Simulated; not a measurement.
## V_O (site 1) in Li2TeO3 (C2/m), charge +1

Wanted: the geometry of V_O (site 1) at charge +1 in Li2TeO3 (C2/m), and the states that it brings. We take a cell of 48 host atoms with 1 O taken out.

Main program and level: unnamed code; plane-wave PAW DFT, LDA; relaxation and single points of a defect supercell at fixed charge in a uniform background.

## 1. Starting point

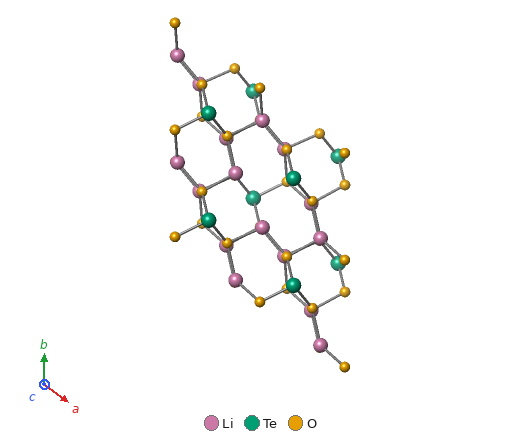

The cell as given, from above (lithium pink, tellurium teal, oxygen orange). Bonds to atoms that aren't drawn are left out. Some periodic images of atoms are drawn too.

The cell holds 47 atoms: 16 Li, 8 Te and 23 O. Cell: a = 10.618 Å, b = 10.618 Å, c = 13.186 Å, α = 91.9°, β = 91.9°, γ = 127.3°. It derives from Li2TeO3 (space group C2/m). Vacuum lies along c. Nearest the centre at fractional (0.670, 0.670, 0.146): Te41 at 1.87 Å, Li38 at 1.89 Å, Li37 at 1.89 Å, O44 at 2.81 Å, O46 at 2.81 Å, Te5 at 2.87 Å, O9 at 2.96 Å, O11 at 2.96 Å. The cell carries charge +1.

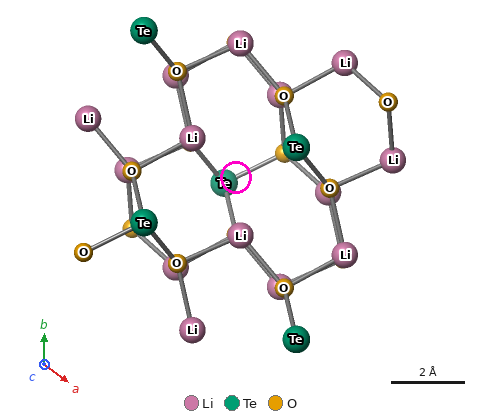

The atoms within 5 Å of the centre. A ring marks the centre wherever it is empty.

Structure file:

```xyz
47
Lattice="4.7091 -9.5163 -0.0046 4.7091 9.5163 -0.0046 -0.9961 0.0000 13.1484" Properties=species:S:1:pos:R:3
Li    0.9331   -1.5007    0.8900
Li    0.9331    1.5007    0.8900
Li    2.7800   -1.5007   12.2538
Li    2.7800    1.5007   12.2538
Te    3.3060    0.0000    2.1716
Te    0.4071    0.0000   10.9722
O     2.2559    0.0000   11.2258
O     1.4571    0.0000    1.9180
O     3.7214   -1.4215    1.0463
O    -0.0083   -1.4215   12.0975
O     3.7214    1.4215    1.0463
O    -0.0083    1.4215   12.0975
Li    3.2877    3.2575    0.8877
Li    3.2877    6.2588    0.8877
Li    5.1345    3.2575   12.2515
Li    5.1345    6.2588   12.2515
Te    5.6606    4.7581    2.1693
Te    2.7616    4.7581   10.9699
O     4.6105    4.7581   11.2235
O     3.8117    4.7581    1.9157
O     6.0759    3.3366    1.0440
O     2.3463    3.3366   12.0952
O     6.0759    6.1797    1.0440
O     2.3463    6.1797   12.0952
Li    3.2877   -6.2588    0.8877
Li    3.2877   -3.2575    0.8877
Li    5.1345   -6.2588   12.2515
Li    5.1345   -3.2575   12.2515
Te    5.6606   -4.7581    2.1693
Te    2.7616   -4.7581   10.9699
O     4.6105   -4.7581   11.2235
O     3.8117   -4.7581    1.9157
O     6.0759   -6.1797    1.0440
O     2.3463   -6.1797   12.0952
O     6.0759   -3.3366    1.0440
O     2.3463   -3.3366   12.0952
Li    5.6423   -1.5007    0.8854
Li    5.6423    1.5007    0.8854
Li    7.4891   -1.5007   12.2492
Li    7.4891    1.5007   12.2492
Te    8.0151    0.0000    2.1670
Te    5.1162    0.0000   10.9676
O     6.9651    0.0000   11.2212
O     8.4305   -1.4215    1.0417
O     4.7008   -1.4215   12.0929
O     8.4305    1.4215    1.0417
O     4.7008    1.4215   12.0929
```

The host's dielectric constants go in as inputs: principal values (1.60, 2.10, 2.36) for the electrons alone, principal values (1.80, 3.21, 4.27) with the ions, computed on the host (DFPT, PBEsol, on the LDA cell), and a cell off the functional's own equilibrium shifts the ionic part.

The cell's shortest repeat is 9.4 Å.

The run is spin-polarised, with the moment locked to 1 μB.

## 2. Geometry, LDA

Each atom starts 0.05 Å or so off its site in a random direction: a symmetric start keeps its symmetry, and would miss off-centre moves and Jahn–Teller distortions. Forces are taken at the zone centre alone. The cell holds 1 electron fewer than the neutral one, with a uniform background that keeps it neutral on the whole. The electron count is odd, so at least one spin is unpaired; this run locks the moment at 1 μB.

File qp1_M1.relax_smeared/input.yaml:

```yaml
crystal:
  lattice:
    - [2.35456874, -4.75814005, -0.00229975]
    - [2.35456874, 4.75814005, -0.00229975]
    - [-0.99605354, 0.0, 13.148413]
  atoms:
    - { symbol: Li, position: [0.37017764, 0.05478908, 0.06776224] }
    - { symbol: Li, position: [0.05478908, 0.37017764, 0.06776224] }
    - { symbol: Li, position: [0.94521092, 0.62982236, 0.93223776] }
    - { symbol: Li, position: [0.62982236, 0.94521092, 0.93223776] }
    - { symbol: Te, position: [0.7370288, 0.7370288, 0.16541703] }
    - { symbol: Te, position: [0.2629712, 0.2629712, 0.83458297] }
    - { symbol: O, position: [0.65969119, 0.65969119, 0.85401046] }
    - { symbol: O, position: [0.34030881, 0.34030881, 0.14598954] }
    - { symbol: O, position: [0.95651492, 0.65775926, 0.07986125] }
    - { symbol: O, position: [0.34224074, 0.04348508, 0.92013875] }
    - { symbol: O, position: [0.65775926, 0.95651492, 0.07986125] }
    - { symbol: O, position: [0.04348508, 0.34224074, 0.92013875] }
  supercell: [2, 2, 1]
  defects: [{ vacancy: 43 }]
total_charge: 1
basis:
  ecutwfc: 420
  xc_grid: 2
hamiltonian:
  xc: lda
kpoints:
  mp_grid: { grid: [1, 1, 1] }
magnetization:
  spin_polarized: true
  initial_magnetization: 1
  spin_locking: { lock_magnetization: hard }
scf:
  occupations: { method: fermi_dirac, width: 0.01 }
  max_iter: 80
output:
  forces: true
  charged_corrections:
    epsilon: [[2.36, 0.0, -0.04], [0.0, 2.1, 0.0], [-0.04, 0.0, 1.6]]
    static_epsilon: [[4.27, 0.0, -0.11], [0.0, 3.21, 0.0], [-0.11, 0.0, 1.8]]
relax:
  f_tol: 0.01
  max_steps: 80
  random_displacement: { amplitude: 0.05, seed: 7 }
checkpoint:
  write: "../qp1_M1.relax_smeared.run"
  compress: false
  write_wavefunctions: true
  write_every: 100000
```

Started as:

```bash
> dft run input.yaml --threads 4 --pin off --max-ram 7536MiB --backend cpu --events-out ev --progress --plain --runs-dir out
```

Numbers of over 12 decimals in the logs are rounded to 6 here.

The log of the run:

```text
[... repeated set-up lines and file paths are left out, and long positions are rounded to six places ...]
Engine: dft, x86_64-unknown-linux-gnu
Pseudopotentials: kind: paw
Pseudopotential: Li, paw, valence charge 3, recommended cutoff 420 eV (normal), Li.paw
Pseudopotential: Te, paw, valence charge 16, recommended cutoff 420 eV (normal), Te.paw
Pseudopotential: O, paw, valence charge 6, recommended cutoff 420 eV (normal), O.paw
Functional definition: SPW92
  exchange = slater_x
  correlation = pw_c
Crystal: 47 atoms, lattice volume = 1178.365 Å³
Basis set: ecut = 420 eV, 23013 PW (Γ), exchange–correlation on 144×144×180 points (8 copies of the dense FFT grid, shifted against one another)
Bands: 204, of which v1, the nominal top of the filled ones, is band 157 counted from 1 (156 counted from 0)
Symmetry: 1 space group operations
k-points: 1
Non-local potential: Li, projectors of the file, l = 0: 3, l = 1: 2, l = 2: 1
Non-local potential: Te, projectors of the file, l = 0: 2, l = 1: 2, l = 2: 2, l = 3: 2
Non-local potential: O, projectors of the file, l = 0: 2, l = 1: 2, l = 2: 1
PAW form: soft (Blöchl's): semilocal exchange-correlation on the pseudo side does not see the compensation charge
PAW frozen core: Te, regenerated for the run's functional, and the local potential with it (the file was generated under x = pbe(κ = 0.804, μ = 0.219515), c = pbe(β = 0.066725))
PAW frozen core: O, regenerated for the run's functional, and the local potential with it (the file was generated under x = pbe(κ = 0.804, μ = 0.219515), c = pbe(β = 0.066725))
PAW one-centre angular grid: Li, 110 points (default); XC on 64 Gauss nodes
PAW one-centre angular grid: Te, 590 points (default); XC on 64 Gauss nodes
PAW one-centre angular grid: O, 110 points (default); XC on 64 Gauss nodes
Initial density: superposition of atomic densities (neutral atoms scaled as one to the charged cell's electrons: chi_scale 0, normalization atom)
Starting moments: Σ|m| = 1 μB on 47 of 47 sites
Initial wavefunctions: pseudopotential atomic-orbital guess
Functional: x = slater, c = lda
SCF iter   1: F=—  HF=-70703.444765 eV  |F-HF|=—  |Δ(HF+E_count)|=         —  Δρ=5.91e-2 (↑5.78e-2 ↓5.91e-2)  dr2=2.43e2  dr2_m=1.21e-1  M=1.000 μB ∫|m|=1.052 μB  β_m=0.30  ethr=3.10e-3  ⟨swp⟩=8.0  Hψ=1814  notcnv=0  defer=40
preconditioner: auto → Resta (q_TF=auto, 2.187 Å⁻¹)  ε∞=2.2  [insulator: Δε(μ)=2.486 eV  Ē_g=12.432 eV  σ=0.010 eV  W_gap=1.00  n_scr=208 (ndim 8)  ℏωp=13.5 eV  f_vac=0.445  D(μ)=0.00/eV (n_scr^D=0)  ε∞_Penn≈2.2  vacuum switching on, ρ_ref=1.1e-2 e/Å³]
spin=Collinear: Resta preconditioning applied to the charge; magnetization (m = ρ↑ − ρ↓) channel mixes plain (no charge-response kernel on spin).
SCF iter   2: F=—  HF=-70641.606850 eV  |F-HF|=—  |Δ(HF+E_count)|=    6.18e1  Δρ=1.82e-2 (↑1.76e-2 ↓1.82e-2)  dr2=3.07e1  dr2_m=7.73e-2  M=1.000 μB ∫|m|=1.047 μB  β_m=0.36  ethr=3.10e-3  ⟨swp⟩=4.0  Hψ=848  notcnv=0  defer=78
SCF iter   3: F=—  HF=-70633.557421 eV  |F-HF|=—  |Δ(HF+E_count)|=    8.05e0  Δρ=1.14e-2 (↑1.13e-2 ↓1.14e-2)  dr2=3.31e0  dr2_m=4.19e-2  M=1.000 μB ∫|m|=1.036 μB  β_m=0.54  ethr=3.10e-3  ⟨swp⟩=3.0  Hψ=627  notcnv=0  defer=83
SCF iter   4: F=—  HF=-70632.614081 eV  |F-HF|=—  |Δ(HF+E_count)|=   9.43e-1  Δρ=3.20e-3 (↑3.20e-3 ↓3.10e-3)  dr2=6.97e-1  dr2_m=2.91e-3  M=1.000 μB ∫|m|=1.061 μB  β_m=0.58  ethr=1.06e-3  ⟨swp⟩=3.5  Hψ=653  notcnv=0  defer=82
SCF iter   5: F=—  HF=-70632.516402 eV  |F-HF|=—  |Δ(HF+E_count)|=   9.77e-2  Δρ=2.06e-3 (↑1.80e-3 ↓2.06e-3)  dr2=1.74e-1  dr2_m=1.15e-3  M=1.000 μB ∫|m|=1.045 μB  β_m=0.49  ethr=2.23e-4  ⟨swp⟩=4.0  Hψ=539  notcnv=0  defer=82
SCF iter   6: F=—  HF=-70632.489732 eV  |F-HF|=—  |Δ(HF+E_count)|=   2.67e-2  Δρ=5.66e-4 (↑4.44e-4 ↓5.66e-4)  dr2=1.59e-2  dr2_m=2.24e-4  M=1.000 μB ∫|m|=1.048 μB  β_m=0.60  ethr=5.56e-5  ⟨swp⟩=3.0  Hψ=605  notcnv=0  defer=82
SCF iter   7: F=—  HF=-70632.489112 eV  |F-HF|=—  |Δ(HF+E_count)|=   6.19e-4  Δρ=3.26e-4 (↑2.60e-4 ↓3.26e-4)  dr2=5.87e-3  dr2_m=5.85e-5  M=1.000 μB ∫|m|=1.051 μB  β_m=0.50  ethr=5.08e-6  ⟨swp⟩=4.5  Hψ=604  notcnv=0  defer=82
SCF iter   8: F=—  HF=-70632.488285 eV  |F-HF|=—  |Δ(HF+E_count)|=   8.28e-4  Δρ=1.20e-4 (↑8.88e-5 ↓1.20e-4)  dr2=8.07e-4  dr2_m=1.26e-5  M=1.000 μB ∫|m|=1.051 μB  β_m=0.53  ethr=1.88e-6  ⟨swp⟩=2.0  Hψ=519  notcnv=0  defer=82
SCF iter   9: F=—  HF=-70632.488478 eV  |F-HF|=—  |Δ(HF+E_count)|=   1.93e-4  Δρ=6.56e-5 (↑5.38e-5 ↓6.56e-5)  dr2=1.85e-4  dr2_m=2.75e-6  M=1.000 μB ∫|m|=1.051 μB  β_m=0.52  ethr=2.58e-7  ⟨swp⟩=3.5  Hψ=575  notcnv=0  defer=82
SCF iter  10: F=—  HF=-70632.488483 eV  |F-HF|=—  |Δ(HF+E_count)|=   5.22e-6  Δρ=3.12e-5 (↑2.64e-5 ↓3.12e-5)  dr2=4.25e-5  dr2_m=6.16e-7  M=1.000 μB ∫|m|=1.051 μB  β_m=0.44  ethr=5.90e-8  ⟨swp⟩=2.0  Hψ=564  notcnv=0  defer=82
SCF iter  11: F=—  HF=-70632.488476 eV  |F-HF|=—  |Δ(HF+E_count)|=   6.34e-6  Δρ=8.48e-6 (↑7.86e-6 ↓8.48e-6)  dr2=2.23e-6  dr2_m=9.01e-8  M=1.000 μB ∫|m|=1.051 μB  β_m=0.49  ethr=7.99e-10  ⟨swp⟩=3.0  Hψ=1375  notcnv=0
SCF iter  12: F=—  HF=-70632.488477 eV  |F-HF|=—  |Δ(HF+E_count)|=   5.95e-7  Δρ=3.52e-6 (↑3.31e-6 ↓3.52e-6)  dr2=3.24e-7  dr2_m=1.74e-8  M=1.000 μB ∫|m|=1.051 μB  β_m=0.49  ethr=7.13e-10  ⟨swp⟩=3.0  Hψ=928  notcnv=0
SCF iter  13: F=-70632.488477 eV  HF=-70632.488477 eV  |F-HF|=6.77e-9  |Δ(HF+E_count)|=   5.07e-8  Δρ=1.54e-6 (↑1.54e-6 ↓1.50e-6)  dr2=5.31e-8  dr2_m=3.88e-9  M=1.000 μB ∫|m|=1.051 μB  ethr=1.03e-10  ⟨swp⟩=3.0  Hψ=899  notcnv=0
SCF 1 converged in 13 iterations: F = -70632.488477 eV  dr2 = 5.31e-8
  greatest PAW one-centre occupation: 1.000 electrons in one spin orbital (limit 2), on the Li atom at site 12 (counted from 0), in its partial waves of l = 0
relax step   1: F+E_penalty+E_count = -70632.48847705 eV  Δ(F+E_penalty+E_count) = +0.000e0 eV  max|allowed force component| = 3.015e0 eV/Å  Δτ_max = 0.0000 Å  (13 SCF iters, dr2 threshold 2.50e-6 eV, accepted)
[... the SCF cycles and remarks between the steps are left out from here to the last step ...]
relax step   2: F+E_penalty+E_count = -70633.64981330 eV  Δ(F+E_penalty+E_count) = -1.161e0 eV  max|allowed force component| = 7.089e-1 eV/Å  Δτ_max = 0.1752 Å  (8 SCF iters, dr2 threshold 1.00e-4 eV, accepted)
relax step   3: F+E_penalty+E_count = -70633.73718559 eV  Δ(F+E_penalty+E_count) = -8.737e-2 eV  max|allowed force component| = 8.198e-1 eV/Å  Δτ_max = 0.1908 Å  (8 SCF iters, dr2 threshold 3.14e-5 eV, accepted)
relax step   4: F+E_penalty+E_count = -70633.91236166 eV  Δ(F+E_penalty+E_count) = -1.752e-1 eV  max|allowed force component| = 3.128e-1 eV/Å  Δτ_max = 0.1514 Å  (8 SCF iters, dr2 threshold 4.20e-5 eV, accepted)
relax step   5: F+E_penalty+E_count = -70633.91660767 eV  Δ(F+E_penalty+E_count) = -4.246e-3 eV  max|allowed force component| = 1.364e-1 eV/Å  Δτ_max = 0.0857 Å  (8 SCF iters, dr2 threshold 1.42e-5 eV, accepted)
relax step   6: F+E_penalty+E_count = -70633.93288270 eV  Δ(F+E_penalty+E_count) = -1.628e-2 eV  max|allowed force component| = 6.686e-2 eV/Å  Δτ_max = 0.0601 Å  (8 SCF iters, dr2 threshold 2.71e-6 eV, accepted)
relax step   7: F+E_penalty+E_count = -70633.93487131 eV  Δ(F+E_penalty+E_count) = -1.989e-3 eV  max|allowed force component| = 9.374e-3 eV/Å  Δτ_max = 0.0165 Å  (7 SCF iters, dr2 threshold 8.50e-7 eV, accepted)
iter 1 solved again at ethr=4.04e-11 eV; its pass at ethr=3.10e-3 eV (dr2=1.26e-7 eV) is discarded
SCF iter   1: F=—  HF=-70633.934871 eV  |F-HF|=—  |Δ(HF+E_count)|=         —  Δρ=1.92e-6 (↑1.92e-6 ↓1.90e-6)  dr2=1.26e-7  dr2_m=2.30e-9  M=1.000 μB ∫|m|=1.046 μB  β_m=0.30  ethr=4.04e-11  ⟨swp⟩=1.0  Hψ=1136  notcnv=0  defer=82
iter 2 did not close the SCF: its close was put off for a magnetic moment that had not settled (scf_convergence_deferred on its scf_iter line)
SCF iter   2: F=-70633.934871 eV  HF=-70633.934871 eV  |F-HF|=7.71e-9  |Δ(HF+E_count)|=   8.31e-9  Δρ=1.08e-6 (↑1.08e-6 ↓9.42e-7)  dr2=2.47e-8  dr2_m=1.04e-9  M=1.000 μB ∫|m|=1.046 μB  β_m=0.34  ethr=3.19e-11  ⟨swp⟩=2.0  Hψ=1090  notcnv=0
iter 3 did not close the SCF: its close was put off for a magnetic moment that had not settled (scf_convergence_deferred on its scf_iter line)
SCF iter   3: F=-70633.934871 eV  HF=-70633.934871 eV  |F-HF|=5.15e-9  |Δ(HF+E_count)|=   4.48e-9  Δρ=7.47e-7 (↑7.47e-7 ↓6.40e-7)  dr2=1.23e-8  dr2_m=4.85e-10  M=1.000 μB ∫|m|=1.046 μB  β_m=0.67  ethr=7.88e-12  ⟨swp⟩=2.0  Hψ=816  notcnv=0
SCF iter   4: F=-70633.934871 eV  HF=-70633.934871 eV  |F-HF|=3.27e-9  |Δ(HF+E_count)|=   6.52e-9  Δρ=3.13e-7 (↑2.79e-7 ↓3.13e-7)  dr2=3.81e-9  dr2_m=1.42e-11  M=1.000 μB ∫|m|=1.046 μB  ethr=3.92e-12  ⟨swp⟩=1.5  Hψ=928  notcnv=0
SCF 8 converged in 4 iterations: F = -70633.934871 eV  dr2 = 3.81e-9
relax step   8: F+E_penalty+E_count = -70633.93487137 eV  Δ(F+E_penalty+E_count) = -6.460e-8 eV  max|allowed force component| = 9.437e-3 eV/Å  Δτ_max = 0.0000 Å  (4 SCF iters, accepted)
NSCF: frozen V_eff on 1 k-points
the band table was solved once a step of the walk had ended and its energy, with any forces and stress, was formed, with the checks that follow a solve (1888 applications of the Hamiltonian). They found nothing against the state; [...]
SCF converged after 4 iterations
Magnetization: 1.0000 μB (157.0000 up, 156.0000 down)
Absolute magnetization: 1.0497 μB (∫|ρ↑−ρ↓|, with the PAW one-centre terms)
Spin contamination: 0.0010 ħ² per cell (⟨S²⟩ above its minimum at these occupations)
Per-site moments (μB) at R_I (Å): [(0.00155048, 0.767148), (0.00155033, 0.767244), (-1.077648828588924e-5, 0.768282), [... 44 left out ...]
Free energy (F): -70633.934871 eV
Harris-Foulkes:  -70633.934871 eV  (|F-HF|=3.27e-9)
Internal energy: -70633.934871 eV  (E = F + TS)
E sigma→0 (E₀):  -70633.934871 eV
Fermi energy:    0.291308 (↑ 1.383111, ↓ -0.091174) eV
--- Per-component energies (eV) ---
  E_band       = -5703.544137
  E_kinetic    = 5847.823194
  E_local      = -87068.038576  (includes V_loc(G=0)·N_el)
  E_nonlocal   = -1806.655113
  E_hartree    = 42320.158432
  E_xc         = -2826.149423
  E_vxc        = -3203.283108  (∫ρ·V_xc dr)
  E_paw        = -39778.246563  (= ΣΔE_a)
  E_vpaw       = -4113.760712  (= ΣTr[D̂ρ^β])
  E_aug_tail   = 0.055565  (compensation charges beyond the density's cutoff)
  E_ewald      = 12669.459128
  E_core_change = 7.658484  (= ΣΔE_core)
  E_smearing   = -0.000000  (= −TS)
  E_closure    = 0.000000  (closes the sum)
  E_deformation_potential = 7.263988  (in the stress; not in F)
  Σ components = -70633.934871   (vs F -70633.934871, Δ=0.00e0)
--- Forces (eV/Å), atoms counted from 1 ---
  atom   1  Li     0.00943720    -0.00100229    -0.00146916
  atom   2  Li     0.00806695     0.00161974    -0.00012084
  [... 2 atoms left out ...]
  atom   5  Te     0.00347027     0.00055231    -0.00195056
  [... 3 atoms left out ...]
  atom   9  O     -0.00214155     0.00224213    -0.00074865
  [... 1 atom left out ...]
  atom  11  O     -0.00135806    -0.00300536    -0.00094558
  [... 25 atoms left out ...]
  atom  37  Li    -0.00085964     0.00402183    -0.00122386
  atom  38  Li    -0.00047153    -0.00296202    -0.00202057
  [... 2 atoms left out ...]
  atom  41  Te    -0.00619297    -0.00036750    -0.00068951
  [... 2 atoms left out ...]
  atom  44  O     -0.00323576     0.00136825    -0.00013639
  atom  45  O      0.00304538     0.00220412     0.00422926
  atom  46  O     -0.00288182    -0.00192085    -0.00026164
  atom  47  O      0.00236050    -0.00380866     0.00320788
  max |Σ_I F_I| component: 2.39e-5 eV/Å
--- Charged-cell corrections in eV (Makov–Payne, q = +1.000 e, ε = [[4.270, 0.000, -0.110], [0.000, 3.210, 0.000], [-0.110, 0.000, 1.800]]) ---
  F (periodic)     = -70633.934871  (uncorrected; the corrections below are reported, never added to it)
  E_corr1          = +0.532165  (monopole, q²α_M/2ε̄L, of the cell on which ε is isotropic)
  F Makov-Payne    = -70633.402706  (F + E_corr1; no measured alignment; for a localised charge, not one spread in a band: unchecked)
  no potential alignment in this run, which stands beside a crystal: run the host's input off dft write-host-input, and read the two finished runs by dft place-levels (neither reads a slab, a wire or a sheet, whose cell leaves a vacuum)
--- Band table (eV) ---
  k-point 0 ↑: bands = ["-42.6590", "-42.6574", "-42.0347", "-42.0281", [... 196 left out ...] "8.2681", "8.3848", "8.5672", "8.6605"]
  k-point 0 ↓: bands = ["-42.6563", "-42.6547", "-42.0318", "-42.0252", [... 196 left out ...] "8.2756", "8.4327", "8.5975", "8.6887"]
--- Relaxed structure (8 steps of the walk, 8 accepted, 0 SCFs on fresh bases) ---
  F+E_penalty+E_count = -70633.93487137 eV   max|allowed force component| = 9.437e-3 eV/Å
  atoms:
    - { symbol: Li, position: [0.182321, 0.021620, 0.062613] }
    - { symbol: Li, position: [0.022610, 0.181660, 0.062727] }
    [... 2 atoms left out ...]
    - { symbol: Te, position: [0.362033, 0.361116, 0.168673] }
    [... 3 atoms left out ...]
    - { symbol: O, position: [0.488353, 0.339614, 0.086846] }
    [... 1 atom left out ...]
    - { symbol: O, position: [0.340274, 0.487420, 0.087010] }
    [... 25 atoms left out ...]
    - { symbol: Li, position: [0.693696, 0.518716, 0.062888] }
    - { symbol: Li, position: [0.519373, 0.692776, 0.063108] }
    [... 2 atoms left out ...]
    - { symbol: Te, position: [0.878662, 0.877848, 0.165944] }
    [... 2 atoms left out ...]
    - { symbol: O, position: [0.970546, 0.819399, 0.078296] }
    - { symbol: O, position: [0.673330, 0.524047, 0.922864] }
    - { symbol: O, position: [0.820316, 0.969929, 0.078415] }
    - { symbol: O, position: [0.524877, 0.672529, 0.923098] }
```

It took 54 s on 4 threads of Intel Xeon Platinum 8375C at 2.90GHz (Ice Lake), shared host; peak memory 1.7 GiB; 3.4 min of CPU time.

[end of part 1 of 2]

[Logs are printed without paths, hosts, clocks, repeated set-up lines and the standing remarks that a program may print on its own settings, such as how far it seeks lower states.]

[Hosts, paths, dates, database ids (printed as entryN), source tags and the programs' standing remarks are cut or masked in the printed files.]

[A defect's name tells the site on which it was built; relaxed atoms can leave that site.]

[For some hosts the program warned that the k-mesh of the response run may be too coarse for force constants and the static dielectric constant; such warnings are not shown here.]
